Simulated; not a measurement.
# SrRu₂As₂: phonon widths from electron–phonon coupling

SrRu₂As₂ in the tetragonal space group I4/mmm, with a = 4.167 Å and c = 10.950 Å. Computed with PBEsol: phonons by linear response on 4 × 4 × 4 wavevectors and couplings interpolated to a 20 × 20 × 20 mesh, at the computed lattice constants. The area of each dot shows the half width of that phonon.

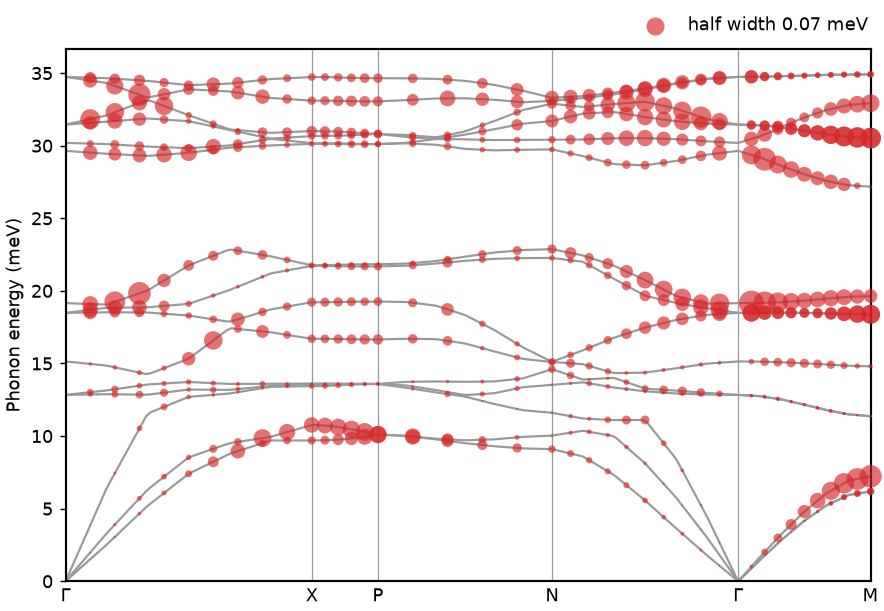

Phonons decay into electron–hole pairs, which gives them a width. The largest half width on these lines is 0.13 meV, for a phonon of 19.2 meV between Γ and M, about 10 % of the way from Γ. Dots stand at the 39 wavevectors for which widths are at hand; bare stretches of the lines say nothing on damping. Summed over the whole zone the coupling constant is λ = 0.44. Halving the mesh of the coupling within this run changes λ by 11 %, so it is settled no better than that.

Run time: 5.5 min on 1 × NVIDIA GB200 (shared by up to 2 runs) with 16 threads of Arm Neoverse V2, shared host (DFPT phonons and electron-phonon coupling, PBEsol, SrAs2Ru2, 5 atoms, k-mesh 12×12×12, cutoff 420 eV, q-mesh 4×4×4, dense mesh 20×20×20).
